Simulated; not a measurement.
# Field-gradient calculation, with input and output: InSe

System: InSe (P1, 4 atoms in the cell).
Method: DFT, PBE, PAW with the program's default frozen-core files, scalar-relativistic, no spin polarisation.

The structure derives from an entry of the Crystallography Open Database. It belongs to a series of runs on one base structure; here: equal xy, yz and zx shear strains of +1 %, PAW files. Figures and captions count atoms from 1; the log counts them from 0 in places.

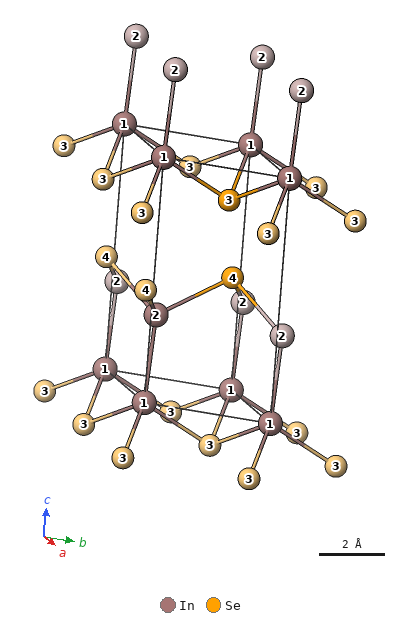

*The structure (ball-and-stick view of the reduced cell, seen slightly off an axis; neighbours outside the cell are drawn fainter; atoms are numbered from 1 in the order of the input).*

Input file
```yaml
crystal:
  lattice:
    - [2.047356502, 1.2062836848, 8.3324434999]
    - [-1.9526427986, 1.1862836882, 8.3124435034]
    - [0.0300363466, -2.267817323, 8.3051229966]
  atoms:
    - { symbol: In, position: [0.0, 0.0, 0.0] }
    - { symbol: In, position: [0.1122, 0.1122, 0.1122] }
    - { symbol: Se, position: [0.6155, 0.6155, 0.6155] }
    - { symbol: Se, position: [0.83, 0.83, 0.83] }
kpoints:
  mp_grid: { grid: [7, 7, 7] }
scf:
  occupations: { method: fermi_dirac, width: 0.01 }
hamiltonian:
  xc: pbe
  pseudopotentials: { kind: paw }
output:
  forces: true
  stress: true
  eigenvalues: true
  efg: { contact_densities: true }
  write_density: true
  write_potential: true
  elf: true
  volumetric_format: npy
```

Launched with:
```bash
dft run input.yaml --threads 1 --pin off --max-ram 4096MiB --backend cpu --events-out ev --progress --plain --runs-dir out
```

Log
```
basis.fft_grid_basis auto: the FFT boxes are laid along the combinations [[1, -1, 0], [0, 1, 0], [0, -1, 1]] of the cell's own vectors, 4.000, 8.621 and 3.983 Å long. The dense box has 27×60×27 points. Along the cell's own vectors, as sized, it would have 60×60×60, 4.94 times as many. basis.fft_grid_basis: typed keeps the cell's own vectors: state it where this run's energies or levels are differenced outside the engine with another run's, or held beside a run that keeps those vectors. Those combinations have planes normal to reciprocal vector 3, as the cell's own vectors have. Each planar average written beside output.write_density, output.write_potential has a row for each plane of the box: 27. The volumetric files lie along those combinations, not along the cell's own vectors: a cube or XSF file states them, and fields.json those of NumPy files.
In: output.efg is read without spin–orbit coupling, which moves field gradients at and beside such atoms by some per cent and up to a factor of two; PAW files take it under magnetization.noncollinear and magnetization.spin_orbit
Engine: dft, x86_64-unknown-linux-gnu
Pseudopotentials: kind: paw
Pseudopotential: In, paw, valence charge 13, recommended cutoff 420 eV (normal), In.paw
Pseudopotential: Se, paw, valence charge 16, recommended cutoff 420 eV (normal), Se.paw
Functional definition: PBE
  parameter kappa = 0.804
  parameter beta = 0.06672455060314922
  exchange = pbe_x(kappa = kappa, mu = beta*pi^2/3)
  correlation = pbe_c(beta = beta)
Crystal: 4 atoms, lattice volume = 115.231 Å³
Basis set: ecut = 420 eV, 2277 PW (Γ), FFT grids on a1−a2, a2, −a2+a3, exchange–correlation on 54×120×54 points (8 copies of the dense FFT grid, shifted against one another)
Bands: 35, of which v1, the nominal top of the filled ones, is band 29 counted from 1 (28 counted from 0)
Symmetry: 1 space group operations
Space group: P1 (ITA 1), of the structure as read, at distance tolerance 4.9e-5 Å
k-points: 172 of 343 (time reversal used)
Non-local potential: In, projectors of the file, l = 0: 2, l = 1: 2, l = 2: 2, l = 3: 2
Non-local potential: Se, projectors of the file, l = 0: 2, l = 1: 2, l = 2: 3, l = 3: 1
PAW form: soft (Blöchl's): semilocal exchange-correlation on the pseudo side does not see the compensation charge
PAW one-centre angular grid: In, 590 points (default); XC on 64 Gauss nodes
PAW one-centre angular grid: Se, 590 points (default); XC on 64 Gauss nodes
Initial density: superposition of atomic densities (neutral atoms: chi_scale 0, normalization atom), corrected by the library's trained network
Initial wavefunctions: pseudopotential atomic-orbital guess
Functional: x = pbe(κ = 0.804, μ = 0.2195149727645171), c = pbe(β = 0.06672455060314922)
SCF iter   1: F=—  HF=-22135.851376 eV  |F-HF|=—  |Δ(HF+E_count)|=         —  Δρ=1.69e-3  dr2=9.31e-3  ethr=1.77e-3  ⟨swp⟩=6.9  Hψ=24977  notcnv=0
preconditioner: auto → Resta (q_TF=auto, 2.433 Å⁻¹)  ε∞=3.3  [insulator: Δε(μ)=0.733 eV  Ē_g=14.003 eV  σ=0.010 eV  W_gap=1.00  n_scr=30 (ndim 8)  ℏωp=21.3 eV  f_vac=0.077  D(μ)=0.00/eV (n_scr^D=0)  ε∞_Penn≈3.3]
SCF iter   2: F=—  HF=-22135.847405 eV  |F-HF|=—  |Δ(HF+E_count)|=   3.97e-3  Δρ=7.82e-4  dr2=5.98e-4  ethr=1.61e-5  ⟨swp⟩=2.9  Hψ=11794  notcnv=0  defer=197
SCF iter   3: F=—  HF=-22135.847448 eV  |F-HF|=—  |Δ(HF+E_count)|=   4.25e-5  Δρ=3.72e-4  dr2=1.46e-4  ethr=1.03e-6  ⟨swp⟩=2.0  Hψ=9907  notcnv=0  defer=197
SCF iter   4: F=—  HF=-22135.847536 eV  |F-HF|=—  |Δ(HF+E_count)|=   8.84e-5  Δρ=1.23e-4  dr2=2.08e-5  ethr=2.52e-7  ⟨swp⟩=2.0  Hψ=7872  notcnv=0  defer=197
SCF iter   5: F=—  HF=-22135.847546 eV  |F-HF|=—  |Δ(HF+E_count)|=   9.54e-6  Δρ=2.39e-5  dr2=1.11e-6  ethr=3.59e-8  ⟨swp⟩=3.0  Hψ=10151  notcnv=0  defer=197
SCF iter   6: F=-22135.847547 eV  HF=-22135.847547 eV  |F-HF|=3.55e-8  |Δ(HF+E_count)|=   1.13e-6  Δρ=4.96e-6  dr2=4.01e-8  ethr=1.72e-10  ⟨swp⟩=11.1  Hψ=44627  notcnv=0
SCF 1 converged in 6 iterations: F = -22135.847547 eV  dr2 = 4.01e-8
  greatest PAW one-centre occupation: 1.000 electrons in one spin orbital (limit 2), on the Se atom at site 3 (counted from 0), in its partial waves of l = 2
SCF converged after 6 iterations
Free energy (F): -22135.847547 eV
Harris-Foulkes:  -22135.847547 eV  (|F-HF|=3.55e-8)
Internal energy: -22135.847547 eV  (E = F + TS)
E sigma→0 (E₀):  -22135.847547 eV
Fermi energy:    7.712803 eV
--- Per-component energies (eV) ---
  E_band       = -902.126120
  E_kinetic    = 723.549039
  E_local      = -7839.644141  (includes V_loc(G=0)·N_el)
  E_nonlocal   = -457.109464
  E_hartree    = 3617.638725
  E_xc         = -639.142094
  E_vxc        = -395.072522  (∫ρ·V_xc dr)
  E_paw        = -12132.659708  (= ΣΔE_a)
  E_vpaw       = -169.121547  (= ΣTr[D̂ρ^β])
  E_aug_tail   = -0.001148  (compensation charges beyond the density's cutoff)
  E_ewald      = -5408.478756
  E_smearing   = -0.000000  (= −TS)
  E_closure    = -0.000000  (closes the sum)
  Σ components = -22135.847547   (vs F -22135.847547, Δ=0.00e0)
--- Forces (eV/Å), atoms counted from 1 ---
  atom   1  In    -0.01040106    -0.05936100     0.21656212
  atom   2  In     0.10448610     0.05646569    -0.21708397
  atom   3  Se     0.02477166     0.07594217    -0.16605823
  atom   4  Se    -0.11885705    -0.07304702     0.16656185
  max |Σ_I F_I| component: 1.82e-5 eV/Å
--- Stress (GPa, compression-positive) ---
        3.135347      -0.356892      -0.390127
       -0.356892       3.163890      -0.376677
       -0.390127      -0.376677       2.444028
  P = ⅓ Tr σ = 2.9144 GPa (29.144 kbar)
--- PAW observables at the nuclei: V_zz in 10²¹ V/m², potentials from the cell's mean, atoms counted from 1 ---
  atom   1  In V_zz =   -10.684022   η = 0.1086   by run symmetry: allowed
            electrostatic potential = -7936.177375 V   contact ρ = 1133018.582333 e/Å³
  atom   2  In V_zz =   -10.755357   η = 0.1821   by run symmetry: allowed
            electrostatic potential = -7936.178838 V   contact ρ = 1133018.567757 e/Å³
  atom   3  Se V_zz =    -6.030984   η = 0.1477   by run symmetry: allowed
            electrostatic potential = -4710.148195 V   contact ρ = 262887.186463 e/Å³
  atom   4  Se V_zz =    -6.424317   η = 0.0819   by run symmetry: allowed
            electrostatic potential = -4710.145477 V   contact ρ = 262886.992283 e/Å³
--- Band table (eV; the first three rows and the last of 172) ---
  k-point 0: bands = ["-39.9968", "-39.9964", "-39.9947", "-39.9944", "-39.9702", "-39.9700", "-39.9689", "-39.9674", "-39.9593", "-39.9590", "-7.3322", "-7.1509", "-7.1503", "-7.0724", "-7.0697", "-7.0556", "-7.0541", "-6.8815", "-6.8796", "-6.8673", "-6.1199", "-5.6574", "1.1054", "4.0733", "5.8991", "6.1275", "6.1563", "6.2577", "6.3042", "9.2645", "9.5960", "11.8096", "11.9027", "12.6172", "12.9123"]
  k-point 1: bands = ["-39.9967", "-39.9964", "-39.9946", "-39.9943", "-39.9702", "-39.9700", "-39.9689", "-39.9674", "-39.9592", "-39.9589", "-7.3379", "-7.2222", "-7.1537", "-7.1447", "-7.0603", "-7.0563", "-7.0448", "-6.9171", "-6.8817", "-6.8055", "-5.8922", "-5.4722", "1.2576", "3.6696", "4.9782", "5.7438", "5.8955", "6.0699", "6.3865", "9.5945", "10.3029", "11.1213", "12.0355", "12.1903", "13.0849"]
  k-point 2: bands = ["-39.9967", "-39.9963", "-39.9946", "-39.9943", "-39.9702", "-39.9701", "-39.9689", "-39.9674", "-39.9592", "-39.9589", "-7.4062", "-7.2871", "-7.2680", "-7.1439", "-7.0725", "-7.0241", "-7.0165", "-6.9360", "-6.8850", "-6.7511", "-5.3817", "-5.0505", "1.4534", "2.7268", "3.7292", "5.4278", "5.4540", "5.6306", "6.4216", "9.2413", "9.5928", "11.3898", "11.7597", "12.2447", "13.9214"]
  k-point 171: bands = ["-39.9965", "-39.9963", "-39.9945", "-39.9943", "-39.9702", "-39.9701", "-39.9689", "-39.9674", "-39.9591", "-39.9588", "-7.4721", "-7.3670", "-7.2674", "-7.1454", "-7.0810", "-7.0001", "-6.9911", "-6.9465", "-6.8871", "-6.7210", "-4.9124", "-4.7200", "1.0754", "1.9875", "3.9528", "4.9986", "5.1454", "5.3934", "5.7783", "8.9319", "9.5179", "11.1507", "11.5237", "12.2329", "13.9584"]
```

File rho_z.tsv
```
# z_ang	rho[e/angstrom^3]
# format = dft-planar-average/11
# lattice	2.047356502	1.206283685	8.332443500
# lattice	-1.952642799	1.186283688	8.312443503
# lattice	0.030036347	-2.267817323	8.305122997
# sites	4
# site	49	0.000000000	0.000000000	0.000000000
# site	49	0.013996956	0.013996956	2.799391122
# site	34	0.076783656	0.076783656	15.356731155
# site	34	0.103542541	0.103542542	20.708508300
0.000000	6.967670e-1
0.318861	7.012599e-1
0.637721	6.774394e-1
0.956582	6.162411e-1
1.275443	5.237783e-1
1.594303	4.172022e-1
1.913164	3.156992e-1
2.232024	2.331791e-1
2.550885	1.758038e-1
2.869746	1.436464e-1
3.188606	1.325832e-1
3.507467	1.395622e-1
3.826328	1.687176e-1
4.145188	2.327537e-1
4.464049	3.475715e-1
4.782910	5.051897e-1
5.101770	6.438169e-1
5.420631	6.853512e-1
5.739491	6.280874e-1
6.058352	5.626012e-1
6.377213	5.788404e-1
6.696073	6.823339e-1
7.014934	7.922461e-1
7.333795	8.216829e-1
7.652655	7.702173e-1
7.971516	7.093241e-1
8.290377	6.882552e-1
```

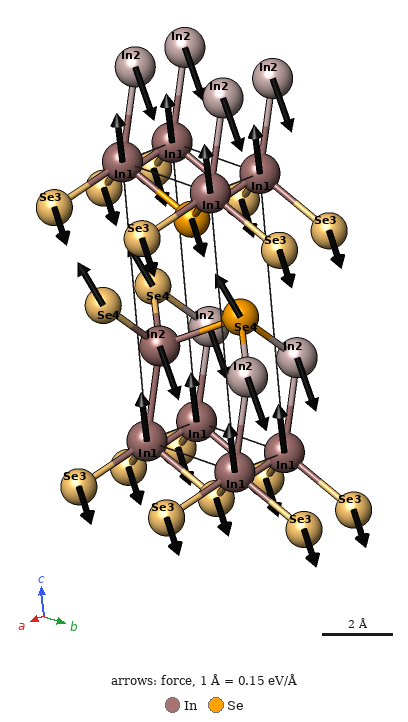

*Forces on the atoms as black arrows (ball-and-stick view of the reduced cell, seen slightly off an axis; neighbours outside the cell are drawn fainter; atoms are numbered from 1 in the order of the input).*

The largest act on In2 (0.25 eV/Å); In1 (0.22 eV/Å); Se4 (0.22 eV/Å); Se3 (0.18 eV/Å). The geometry is not a stationary point of this energy.

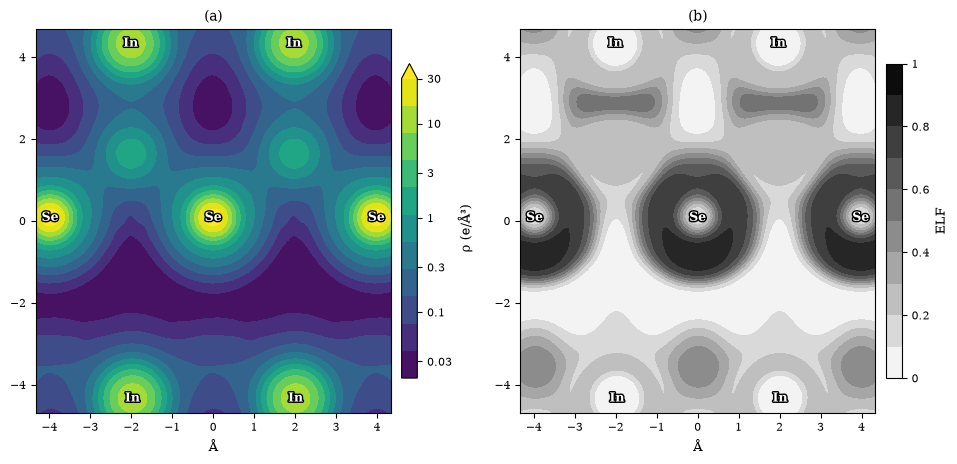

*(a) valence electron density; (b) ELF on the (011̄) plane of the conventional cell.*

The section cuts through In and Se sites. Away from the nuclei the density in this plane falls to 0.02 e/Å³ at its lowest. The fields are those of the smooth PAW valence density.

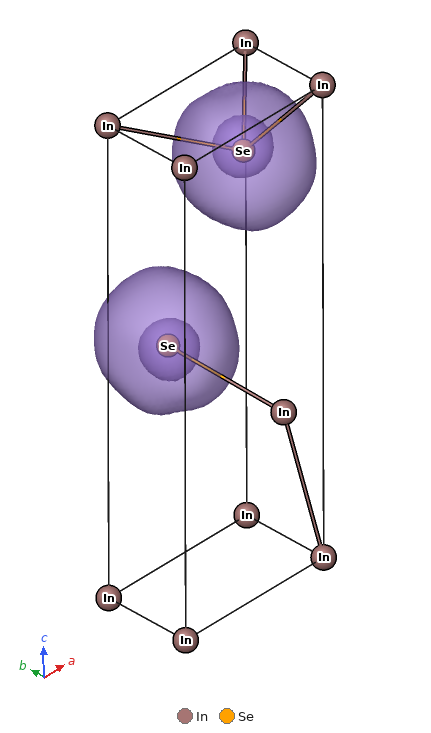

*Isosurface of the ELF at 0.65 (purple), seen slightly off an axis. Only the valence region is drawn (cores and ρ < 0.01 e/Å³ removed). Sticks mark near contacts. The outline is the cell set on symmetry axes.*

Values along the shortest contacts: In–Se (2.63 Å): the ELF is about 0.50 at the midpoint. In–In (2.80 Å): the ELF is about 0.55 at the midpoint.

Results in brief

- outcome: converged
- space group (tolerance 0.01 Å): P1 (1)
- electrons treated: 58
- free energy: −22135.8475 eV
- Fermi energy: 7.713 eV
- gap on the k-point mesh: 0.74 eV
- pressure: 2.91 GPa
- field gradient V_zz (10²¹ V/m²): In −10.68, In −10.76, Se −6.03, Se −6.42
- largest force (length of the vector): 0.247 eV/Å
- hardware: 1 thread of Intel Xeon (Sapphire Rapids), 64 GiB of memory available, shared host
- wall time: 52 s
- peak memory: 0.78 GiB

Remarks

The program warns: the field gradients leave out spin–orbit coupling.
